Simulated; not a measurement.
# Optical response of a layer of MnO2 (model structure), part 2 of 2

Aim: how much light one layer of MnO2 (model structure) absorbs, and at which energies. The cell was made here by substitution or stacking, whether or not such a phase is known.

DFT, PBE+U, plane-wave PAW, default files, scalar-relativistic, independent-particle optical response without local fields.

So far: Set-up; Relaxation.

## (3) Ground state and bands

First the ground state: is it a metal or has it a gap?

This step: DFT, PBE+U, plane-wave PAW, default files, scalar-relativistic, ground state.

The cell differs from the one that the last finished run ended in (c 27.977 → 16.900 Å).

The input, input.yaml:

```yaml
crystal:
  lattice:
    - [2.919130445, 0.0, 0.0]
    - [1.4595652225, 2.5280411223, 0.0]
    - [0.0, 0.0, 16.9]
  atoms:
    - { symbol: Mn, position: [0.3333333333, 0.3333333333, 0.5], spin: 4.0 }
    - { symbol: O, position: [0.0, 0.0, 0.5563435715] }
    - { symbol: O, position: [0.6666666667, 0.6666666667, 0.4436564285] }
magnetization:
  spin_polarized: true
kpoints:
  mp_grid: { grid: [10, 10, 1] }
  band_path:
    path:
      - [0.0, 0.0, 0.0]
      - [0.0, -0.5, 0.0]
      - [0.33333333, -0.33333333, 0.0]
      - [0.0, 0.0, 0.0]
    npoints: 20
scf:
  occupations: { method: fermi_dirac, width: 0.05 }
  n_extra_bands: 9
hamiltonian:
  xc: pbe
  pseudopotentials: { kind: paw }
  hubbard: [{ species: Mn, l: d, u_eff: 3.9 }]
output:
  forces: true
  stress: true
  populations: true
  write_bands: true
  write_density: true
  write_potential: true
  elf: true
  volumetric_format: npy
```

Launch:

```sh
dft run input.yaml --threads 4 --pin off --max-ram 8192MiB --backend cpu --events-out ev --progress --plain --runs-dir out
```

Numbers of over 12 decimals in the logs are rounded to 6 here.

The program printed:

```text
[...]
Crystal: 3 atoms, lattice volume = 124.717 Å³
Basis set: ecut = 420 eV, 2421 PW (Γ), exchange–correlation on 40×40×240 points (8 copies of the dense FFT grid, shifted against one another)
Bands: 23, of which v1, the nominal top of the filled ones, is band 14 counted from 1 (13 counted from 0)
Symmetry: 12 space group operations
[...]
k-points: 14 of 100
[...]
Starting moments: Σ|m| = 4 μB on 1 of 3 sites
[...]
SCF iter   1: F=—  HF=-5032.875507 eV  |F-HF|=—  |Δ(HF+E_count)|=         —  Δρ=6.49e-2 (↑6.49e-2 ↓5.50e-2)  dr2=1.46e1  dr2_m=7.25e-1  M=3.000 μB ∫|m|=3.692 μB  β_m=0.30  ethr=3.10e-3  ⟨swp⟩=7.0  Hψ=3501  notcnv=0  defer=3
[...]
SCF iter  14: F=-5031.212591 eV  HF=-5031.212591 eV  |F-HF|=3.57e-10  |Δ(HF+E_count)|=   2.18e-9  Δρ=6.04e-7 (↑6.04e-7 ↓4.66e-7)  dr2=7.11e-11  dr2_m=2.79e-10  M=3.000 μB ∫|m|=3.625 μB  ethr=5.44e-11  ⟨swp⟩=7.0  Hψ=3436  notcnv=0
SCF 1 converged in 14 iterations: F = -5031.212591 eV  dr2 = 7.11e-11
[...]
WARN: The output density's exchange-correlation potential varies sharply where the density is thin. Do not read a vacuum level from v_tot or v_xc, or from such a field of the output density. On a cell that repeats whose density bears no net charge and no dipole along the vacuum's axis use v_es (v_loc + v_h of the components); under efield.dipole_correction with no amplitude use v_es + v_field, which holds any externa [...]
NSCF: frozen V_eff on 61 k-points
SCF converged after 14 iterations
[...]
Magnetization: 3.0000 μB (15.0000 up, 12.0000 down)
Absolute magnetization: 3.6258 μB (∫|ρ↑−ρ↓|, with the PAW one-centre terms)
[...]
Per-site moments (μB) at R_I (Å): [(2.862213, 0.798498), (-0.139398, 0.798498), (-0.139398, 0.798498)]
Free energy (F): -5031.212591 eV
[...]
Internal energy: -5031.212591 eV  (E = F + TS)
E sigma→0 (E₀):  -5031.212591 eV
Fermi energy:    -3.275871 eV
[...]
--- Forces (eV/Å), atoms counted from 1 ---
  atom   1  Mn    -0.00000000     0.00000000     0.00000000
  atom   2  O      0.00000000    -0.00000000     0.00190328
  atom   3  O      0.00000000     0.00000000    -0.00190328
  max |Σ_I F_I| component: 2.17e-19 eV/Å
--- Stress (GPa, compression-positive) ---
        0.017844      -0.000000      -0.000000
       -0.000000       0.017844      -0.000000
       -0.000000       0.000000       0.003216
  P = ⅓ Tr σ = 0.0130 GPa (0.130 kbar)
--- Band table (eV; the first three rows and the last of 28) ---
  k-point 0 ↑: bands = [... 10 lower, -7.8475, -4.9536, -4.7368, -4.6744, -4.6744, -1.0592, -1.0592, 3.0082, ... 5 higher]
  k-point 1 ↑: bands = [... 10 lower, -7.9180, -5.2623, -4.7556, -4.6610, -4.4758, -1.3941, -1.1274, 3.3411, ... 5 higher]
  k-point 2 ↑: bands = [... 10 lower, -8.1437, -5.8358, -4.7467, -4.6030, -4.3871, -2.0663, -1.2492, 4.1897, ... 5 higher]
  k-point 13 ↓: bands = [... 10 lower, -6.0561, -5.7422, -0.7430, -0.4348, -0.2692, 0.3815, 0.4931, 9.1408, ... 5 higher]
Occupation matrices written to <dir>
--- Löwdin populations: 3 sites ---
  site symbol       q [e]    m [muB]
     0     Mn     13.5276     3.2615
     1      O      6.6744    -0.1446
     2      O      6.6744    -0.1446
  spilling = 0.004580 (of n_electrons = 27.000000)
```

It took 2.7 s on 4 threads of Intel Xeon 6975P-C (Granite Rapids), shared host; peak memory 0.57 GiB; 9.2 s of CPU time.

In the SCF lines HF is the Harris–Foulkes energy and dr2 the Hartree energy of the density residual, in eV; the loop may stop once dr2 is under the threshold and the program's other checks hold. Hψ counts applications of the Hamiltonian.

Read-outs, printed or worked out from the files:

```
free energy            : -5031.2126 eV
Fermi energy           : -3.276 eV
gap by band count      : 2.000 eV
magnetization          : 3.000 μB
absolute magnetization : 3.626 μB
site moments           : 2.862, -0.1394, -0.1394 μB
electrons              : 27
symmetry operations    : 12
gap on the k-mesh      : 2.000 eV
gap on the path        : 1.964 eV
```

There is a gap, 1.96 eV on the path, so no carriers' term is needed.

Both spins together. The electronic bands at the labelled points (eV, zero at the Fermi level; v1 is the highest filled band, c1 the lowest empty one):

```tsv
point	v4	v3	v2	v1	c1	c2	c3	c4
Γ	-1.65	-1.46	-1.40	-1.40	2.15	2.15	2.22	2.22
M	-2.88	-2.39	-2.10	-1.95	1.39	2.05	2.25	2.73
K	-2.72	-2.72	-2.02	-2.02	1.38	1.38	2.52	2.93
Γ	-1.65	-1.46	-1.40	-1.40	2.15	2.15	2.22	2.22
```

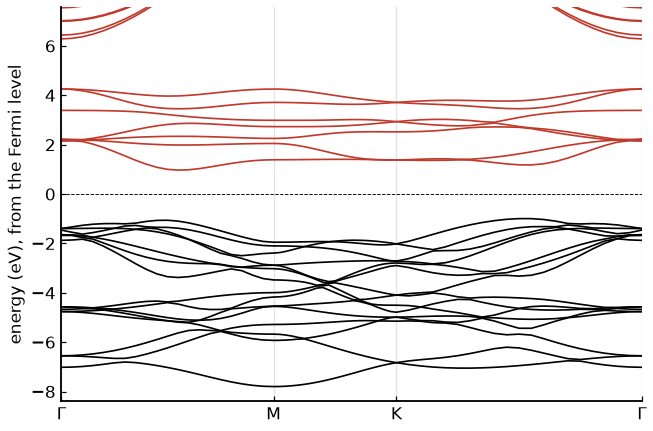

Electronic bands along the path; lines of filled and empty bands in two colours.

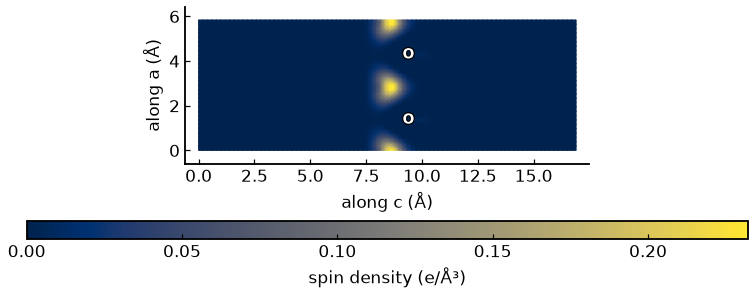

Spin density in the ca plane at fractional y = 0.000, with atoms of O within 0.2 Å of it. The map starts off the cell's origin, so that atoms lie inside it.

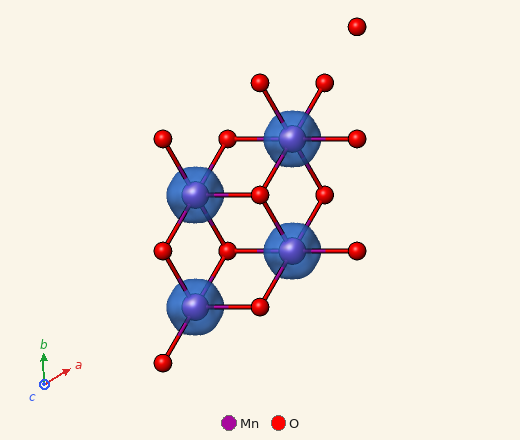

Surface of spin density = 0.46 e/Å³, which holds about 70 % of the integral of its size. 2×2×1 cells are drawn. Bonds to atoms that aren't drawn are left out.

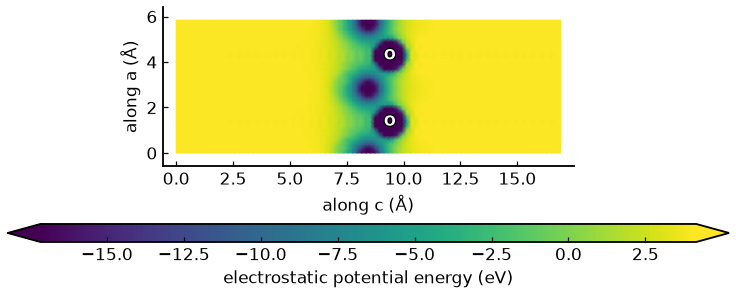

Electrostatic potential energy in the ca plane at fractional y = 0.000, with atoms of O within 0.2 Å of it. With pseudopotentials it is smooth inside the atoms' cores, unlike the true potential. The map starts off the cell's origin, so that atoms lie inside it.

## (4) Spectrum

The spectrum is a sum over vertical transitions between filled and empty bands at the fixed density, so many empty bands are needed.

This step: DFT, PBE+U, plane-wave PAW, default files, scalar-relativistic, independent-particle optical response without local fields.

input.yaml, the sections that differ from step 3:

```yaml
kpoints:
  mp_grid: { grid: [10, 10, 1] }
scf:
  occupations: { method: gaussian, width: 0.02 }
output:
  optics:
    e_range: [0, 20]
    de: 0.05
    sigma: 0.1
    nscf_kmesh: { grid: [18, 18, 1] }
    bands: { spectra_wanted_up_to: 20 }
# crystal, magnetization, hamiltonian: as in step 3
```

The program printed:

```text
[...]
Crystal: 3 atoms, lattice volume = 124.717 Å³
Basis set: ecut = 420 eV, 2421 PW (Γ)
Bands: 20, of which v1, the nominal top of the filled ones, is band 14 counted from 1 (13 counted from 0)
Symmetry: 12 space group operations
[...]
k-points: 14 of 100
[...]
Starting moments: Σ|m| = 4 μB on 1 of 3 sites
[...]
SCF iter   1: F=—  HF=-5032.877905 eV  |F-HF|=—  |Δ(HF+E_count)|=         —  Δρ=6.49e-2 (↑6.49e-2 ↓5.49e-2)  dr2=1.45e1  dr2_m=7.26e-1  M=3.000 μB ∫|m|=3.693 μB  β_m=0.30  ethr=3.10e-3  ⟨swp⟩=8.0  Hψ=3211  notcnv=0
[...]
SCF iter  18: F=-5031.212576 eV  HF=-5031.212576 eV  |F-HF|=6.37e-12  |Δ(HF+E_count)|=  9.09e-12  Δρ=1.78e-8 (↑1.78e-8 ↓1.05e-8)  dr2=9.79e-13  dr2_m=3.07e-14  M=3.000 μB ∫|m|=3.625 μB  ethr=1.00e-12  ⟨swp⟩=2.0  Hψ=1023  notcnv=0
SCF 1 converged in 18 iterations: F = -5031.212576 eV  dr2 = 9.79e-13
[...]
output.optics: what the bands over the 48 summed would add to eps1, eps2 and the energy-loss function is held between a lower and an upper bound (7 Lanczos steps). eps1, eps2 and their loss function (loss_summed_bands) are given on every row as the summed bands alone make them. Along an axis, on a row where the two bounds hold the loss function to about 1 % of the greater of itself and 0.5 % of |1/eps|, its cell (loss_completed) is given, with the completed eps1 and eps2 that it is formed of (a cell that is left empty reads nan in the table and null in the record). The two bounds hold it so along every axis on all 401 rows up to 20.000 eV. [rest of the remark cut]
SCF converged after 18 iterations
Magnetization: 3.0000 μB (15.0000 up, 12.0000 down)
Absolute magnetization: 3.6258 μB (∫|ρ↑−ρ↓|, with the PAW one-centre terms)
[...]
Per-site moments (μB) at R_I (Å): [(2.862198, 0.798498), (-0.139386, 0.798498), (-0.139386, 0.798498)]
Free energy (F): -5031.212576 eV
[...]
Internal energy: -5031.212576 eV  (E = F + TS)
E sigma→0 (E₀):  -5031.212576 eV
Fermi energy:    -3.293633 eV
[...]
--- Band table (eV; the first three rows and the last of 28) ---
  k-point 0 ↑: bands = [... 10 lower, -7.8473, -4.9535, -4.7367, -4.6743, -4.6743, -1.0591, -1.0591, 3.0108, ... 2 higher]
  k-point 1 ↑: bands = [... 10 lower, -7.9179, -5.2622, -4.7556, -4.6609, -4.4758, -1.3940, -1.1273, 3.3437, ... 2 higher]
  k-point 2 ↑: bands = [... 10 lower, -8.1436, -5.8357, -4.7466, -4.6030, -4.3870, -2.0662, -1.2491, 4.1924, ... 2 higher]
  k-point 13 ↓: bands = [... 10 lower, -6.0560, -5.7421, -0.7429, -0.4348, -0.2691, 0.3816, 0.4932, 9.1432, ... 2 higher]
Occupation matrices written to <dir>
```

Elapsed: 12 s, on 4 threads; peak memory 1 GiB; 46 s of CPU time.

Numbers from this step:

- magnetization: 3 μB
- static polarisability along x: 3.213 Å
- onset (0.5 % absorbance, or the direct gap if higher): 2.072 eV
- strongest absorbance peak: 4.852 eV
- peak absorbance: 11.80 %
- least direct gap on the mesh: 2.072 eV
- bands summed: 48
- spectra valid up to: 27.10 eV
- program's estimate of the k-sum error in Im epsilon: 0.08 %
- electrons in the f-sum: 12.33

The absorbance of the free sheet, E ∥ x or y has structure finer than the step of the table below, so its rows give means over 1 eV, whole bins alone (the curve runs from 0 to 20 eV). Peaks (eV: height): 2.8: 10.8, 3.5: 10.7, 4.8: 11.8, 5.2: 9.88, 5.9: 10.2, 7.0: 7.59, 16.5: 11.3.

The absorbance of the free sheet, E ∥ x or y by photon energy; means over each step:

```tsv
photon energy (eV)	absorbance of the free sheet, E ∥ x or y (%)
1	0
2	2.16
3	8.60
4	6.82
5	8.51
6	8.08
7	5.74
8	4.42
9	2.07
10	0.897
11	1.52
12	1.53
13	2.08
14	2.66
15	3.91
16	6.78
17	7.91
18	7.38
19	6.63
```

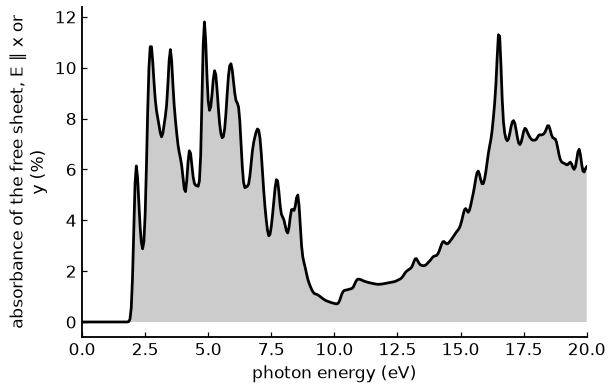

Absorbance of the free sheet, E ∥ x or y, plotted against photon energy.

The Im polarisability per area, E ∥ x or y has structure finer than the step of the table below, so its rows give means over 1 eV, whole bins alone (the curve runs from 0 to 20 eV). Peaks (eV: height): 2.1: 4.79, 2.7: 7.09, 3.5: 5.40, 4.8: 4.35, 16.5: 1.22.

The Im polarisability per area, E ∥ x or y by photon energy; means over each step:

```tsv
photon energy (eV)	Im polarisability per area, E ∥ x or y (Å)
1	0
2	1.60
3	5.00
4	2.95
5	2.93
6	2.33
7	1.38
8	0.911
9	0.380
10	0.142
11	0.220
12	0.203
13	0.257
14	0.307
15	0.425
16	0.715
17	0.798
18	0.696
19	0.589
```

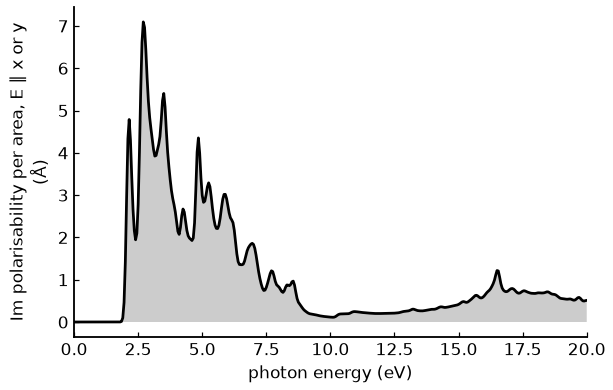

Im polarisability per area, E ∥ x or y against photon energy.

Table of Re polarisability per area, E ∥ x or y by photon energy:

```tsv
photon energy (eV)	Re polarisability per area, E ∥ x or y (Å)
0	3.21
1	3.54
2	7.59
3	1.31
4	-0.214
5	-0.281
6	-1.06
7	-1.11
8	-0.891
9	-0.815
10	-0.278
11	-0.0744
12	0.0476
13	0.189
14	0.272
15	0.392
16	0.451
17	0.0530
18	-0.0513
19	-0.189
20	-0.145
```

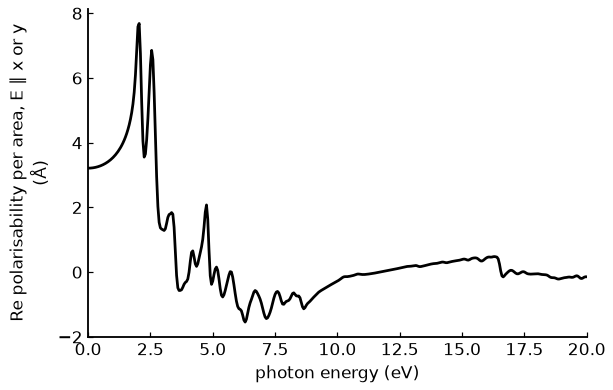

Re polarisability per area, E ∥ x or y, plotted against photon energy.

## (5) What came out

| Quantity | Value |
| --- | --- |
| gap on the path | 1.96 eV |
| static polarisability along x | 3.21 Å |
| onset (0.5 % absorbance, or the direct gap if higher) | 2.07 eV |
| strongest absorbance peak | 4.85 eV |
| peak absorbance | 11.8 % |

At this level (PBE+U, independent particles) the MnO2 sheet has a static in-plane polarisability of 3.21 Å and absorbs 4.7 % of green light at normal incidence. Lines 0.1 eV wide carry a tail of absorption under the direct gap, past the threshold already at 1.94 eV. In the base run the highest peak of the absorbance is 11.8 % of normally incident light, at 4.85 eV (E ∥ x, up to 20 eV). Excitons and phonon-assisted transitions are missing, and so are local fields. In the base run ε includes the program's bounded estimate of what the bands above those summed add. The magnetic state comes from one start and need not be the lowest. In the base run the cell is 16.9 Å high, and the in-plane polarisability is (ε − 1) times that height over 4π; a run in another cell uses its own height.

[Logs are printed without paths, hosts, clocks, repeated set-up lines and the standing remarks that a program may print on its own settings, such as how far it seeks lower states.]

[Hosts, paths, dates, database ids (printed as entryN), source tags and the programs' standing remarks are cut or masked in the printed files.]
